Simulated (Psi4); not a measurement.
# M06-L/def2-TZVPP run of SO2 (SMILES O=S=O)

What is the vertical ionisation energy of SO2 at M06-L/def2-TZVPP? 

The calculation is run with Psi4 1.11.

6 further runs of the same task are left out: 6 that didn't finish.

**The experiment to reproduce.**

From NIST CCCBDB, for the gas: vertical ionisation energy 12.5 eV; dipole moment 1.63 D.

The runs below are set against these values where they give the same quantity.

## (1) The molecule

SO2 has 3 atoms, charge 0, and is taken as a singlet. SMILES: `O=S=O`. Geometry: relaxed at PBE0-D4/def2-TZVP.

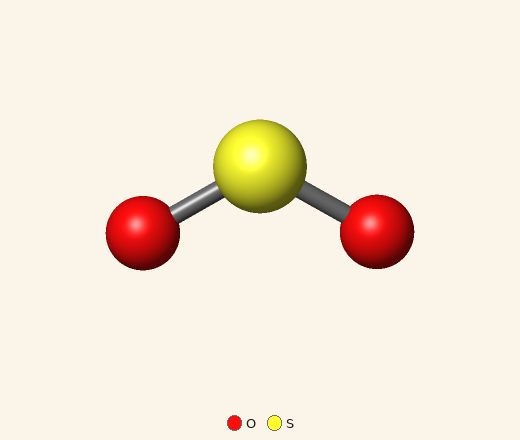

Viewed from a chosen angle; oxygen red, sulfur yellow.

## (2) Energy and gradient at M06-L/def2-TZVPP

Input file input.dat:

```
memory 2200 MB

molecule molecule1 {
  0 1
  O     -0.974420     0.645900    -0.459510
  S      0.269520     0.357380     0.186790
  O      0.704900    -1.003280     0.272720
  symmetry c1
}

set basis def2-TZVPP
set puream true
set e_convergence 1e-09
set d_convergence 1e-08
set scf_type pk
set dft_radial_points 99
set dft_spherical_points 590

E, wfn = gradient('m06-l', return_wfn=True)
oeprop(wfn, 'LOWDIN_CHARGES', 'MAYER_INDICES', 'DIPOLE')
print_variables()
```

On the command line:

```sh
$ psi4 -i input.dat -o output.dat -n 1
```

output.dat:

```text
[...]
  Running in c1 symmetry.
[...]
  Nuclear repulsion =  108.393821834018610
[...]
  Multiplicity = 1
[...]
  Nalpha       = 16
  Nbeta        = 16
[...]
    Number of basis functions: 104
[...]
   @RKS iter   1:  -548.43730873915035    1.90163e-01   8.28797e-03 ADIIS/DIIS
[...]
   @RKS iter  11:  -548.68474685245201   -7.04858e-12   3.52055e-09 DIIS
[...]
    Orbital Energies [Eh]
    ---------------------
    Doubly Occupied:
       1A    -88.690371     2A    -19.020362     3A    -19.020356
       4A     -8.034992     5A     -5.946295     6A     -5.943498
       7A     -5.939188     8A     -1.115014     9A     -1.027960
      10A     -0.601794    11A     -0.461826    12A     -0.455683
      13A     -0.453725    14A     -0.348480    15A     -0.325432
      16A     -0.295777
[...]
  @RKS Final Energy:  -548.68474685245201
   => Energetics <=
    Nuclear Repulsion Energy =            108.3938218340186097
    One-Electron Energy =                -971.5196484725781829
    Two-Electron Energy =                 357.3650024238127116
    DFT Exchange-Correlation Energy =     -42.9239226377050755
    Empirical Dispersion Energy =           0.0000000000000000
    VV10 Nonlocal Energy =                  0.0000000000000000
    Total Energy =                       -548.6847468524520082
[...]
  -Total Gradient:
     Atom            X                  Y                   Z
    ------   -----------------  -----------------  -----------------
       1        0.009190706773    -0.002091031060     0.000000000452
       2       -0.006183569907    -0.006809296578    -0.000000000904
       3       -0.002965281930     0.008946422295     0.000000000452
[...]
 Multipole Moments:
 ------------------------------------------------------------------------------------
     Multipole            Electronic (a.u.)      Nuclear  (a.u.)        Total (a.u.)
 ------------------------------------------------------------------------------------
 L = 1.  Multiply by 2.5417464519 to convert [e a0] to [Debye]
 Dipole X            :          0.4029271            0.0041056            0.4070326
 Dipole Y            :          0.4437460            0.0045215            0.4482674
 Dipole Z            :         -0.0000000            0.0000000           -0.0000000
 Magnitude           :                                                    0.6054909
[...]
```

Run time: 44 s. Hardware: 1 thread of Intel Xeon Platinum 8259CL at 2.50GHz (Skylake/Cascade Lake), shared host; peak memory 0.96 GiB.

## (3) The doublet cation: a single-point energy at UM06-L/def2-TZVPP

Input file o2s.json:

```json
{
 "schema_name": "qcschema_input",
 "schema_version": 1,
 "molecule": {
  "schema_name": "qcschema_molecule",
  "schema_version": 2,
  "symbols": ["O", "S", "O"],
  "geometry": [-1.84138693, 1.2205741, -0.86834805, 0.50931899, 0.67535032, 0.35298194, 1.33206795, -1.89592443, 0.51536611],
  "molecular_charge": 1,
  "molecular_multiplicity": 2,
  "fix_symmetry": "c1"
 },
 "driver": "energy",
 "model": {
  "method": "m06-l",
  "basis": "def2-TZVPP"
 },
 "keywords": {
  "reference": "uks",
  "puream": true,
  "e_convergence": 1e-09,
  "d_convergence": 1e-08,
  "scf_type": "pk",
  "dft_radial_points": 99,
  "dft_spherical_points": 590,
  "maxiter": 100,
  "scf_properties": ["LOWDIN_CHARGES", "QUADRUPOLE", "WIBERG_LOWDIN_INDICES"]
 }
}
```

On the command line:

```sh
$ psi4 --qcschema o2s.json -n 1 --memory 2200MB
```

stdout:

```text
[...]
  Running in c1 symmetry.
[...]
  Nuclear repulsion =  108.393821819493866
[...]
  Multiplicity = 2
[...]
  Nalpha       = 16
  Nbeta        = 15
[...]
    Number of basis functions: 104
[...]
   @UKS iter   1:  -548.02233408102143    6.05124e-01   7.29135e-03 ADIIS/DIIS
[...]
   @UKS iter  15:  -548.24249657734333   -4.54747e-13   1.05054e-09 DIIS
[...]
   @S^2 Observed:                7.562861466E-01
[...]
    Orbital Energies [Eh]
    ---------------------
    Alpha Occupied:
       1A    -89.047600     2A    -19.386547     3A    -19.386540
       4A     -8.391506     5A     -6.302413     6A     -6.299075
       7A     -6.298923     8A     -1.462691     9A     -1.378527
      10A     -0.942161    11A     -0.797823    12A     -0.783833
      13A     -0.783318    14A     -0.675084    15A     -0.660472
      16A     -0.650254
    Alpha Virtual:
      17A     -0.475205    18A     -0.277757    19A     -0.252746
      20A     -0.027562    21A     -0.007390    22A      0.036182
      23A      0.043493    24A      0.044968    25A      0.064117
[...]
  @UKS Final Energy:  -548.24249657734333
   => Energetics <=
    Nuclear Repulsion Energy =            108.3938218194938656
    One-Electron Energy =                -960.6083089188225586
    Two-Electron Energy =                 346.5085512833813937
    DFT Exchange-Correlation Energy =     -42.5365607613959540
    Empirical Dispersion Energy =           0.0000000000000000
    VV10 Nonlocal Energy =                  0.0000000000000000
    Total Energy =                       -548.2424965773433314
[...]
 Multipole Moments:
 ------------------------------------------------------------------------------------
     Multipole            Electronic (a.u.)      Nuclear  (a.u.)        Total (a.u.)
 ------------------------------------------------------------------------------------
 L = 1.  Multiply by 2.5417464519 to convert [e a0] to [Debye]
 Dipole X            :          0.4239623            0.0041056            0.4280679
 Dipole Y            :          0.4669105            0.0045215            0.4714320
 Dipole Z            :          0.0000000           -0.0000000            0.0000000
 Magnitude           :                                                    0.6367812
 L = 2.  Multiply by 1.3450342976 to convert [e a0^2] to [Debye ang]
 Quadrupole XX       :        -67.8051802           54.4041737          -13.4010065
 Quadrupole XY       :         36.2393431          -35.6689987            0.5703444
[...]
```

The result, in JSON:

```text
{
 "driver": "energy",
 "model": {
  "method": "m06-l",
  "basis": "def2-TZVPP"
 },
 "success": true,
 "return_result": -548.2424965773433,
 "properties": {
  "calcinfo_nbasis": 104,
  "calcinfo_nmo": 104,
  "calcinfo_nalpha": 16,
  "calcinfo_nbeta": 15,
  "calcinfo_natom": 3,
  "nuclear_repulsion_energy": 108.39382181949387,
  "return_energy": -548.2424965773433,
  "scf_one_electron_energy": -960.6083089188226,
  "scf_two_electron_energy": 346.5085512833814,
  "scf_xc_energy": -42.536560761395954,
  "scf_dipole_moment": [0.42806788774135024, 0.47143202330870304, 9.92212667296701e-10],
  "scf_total_energy": -548.2424965773433,
  "scf_iterations": 15
 }
}
```

Run time: 52 s. Hardware: 1 thread of Intel Xeon Platinum 8259CL at 2.50GHz (Skylake/Cascade Lake), shared host; peak memory 0.95 GiB.

## (4) What came out

Level: M06-L/def2-TZVPP.

| quantity | value |
| --- | --- |
| singlet SO2: total energy | -548.68475 Eh |
| singlet SO2: dipole moment | 1.54 D |
| singlet SO2: HOMO energy | -8.05 eV |
| singlet SO2: LUMO energy | -4.08 eV |
| singlet SO2: HOMO–LUMO gap | 3.96 eV |
| singlet SO2: largest force on an atom | 0.485 eV/Å |
| doublet cation: total energy | -548.24250 Eh |
| doublet cation: HOMO energy (highest over α and β) | -17.22 eV |
| doublet cation: LUMO energy (lowest over α and β) | -15.96 eV |
| doublet cation: ⟨S²⟩ | 0.756 |
| vertical ionisation energy (to the doublet cation) | 12.034 eV |

In words: Removing an electron at fixed nuclei costs 12.03 eV (1161 kJ/mol). The largest force (singlet SO2) is 0.48 eV/Å: the shape isn't a stationary point for this species at this level. The negative HOMO energy of the first species, 8.05 eV, lies 3.99 eV below that difference. The measured vertical value is 12.50 eV (NIST CCCBDB): this level is 0.47 eV (4 %) too low. At M06-L/def2-TZVPP: Experiment gives 1.63 D for the dipole moment (NIST CCCBDB), so the computed value is 0.09 D (6 %) too low.
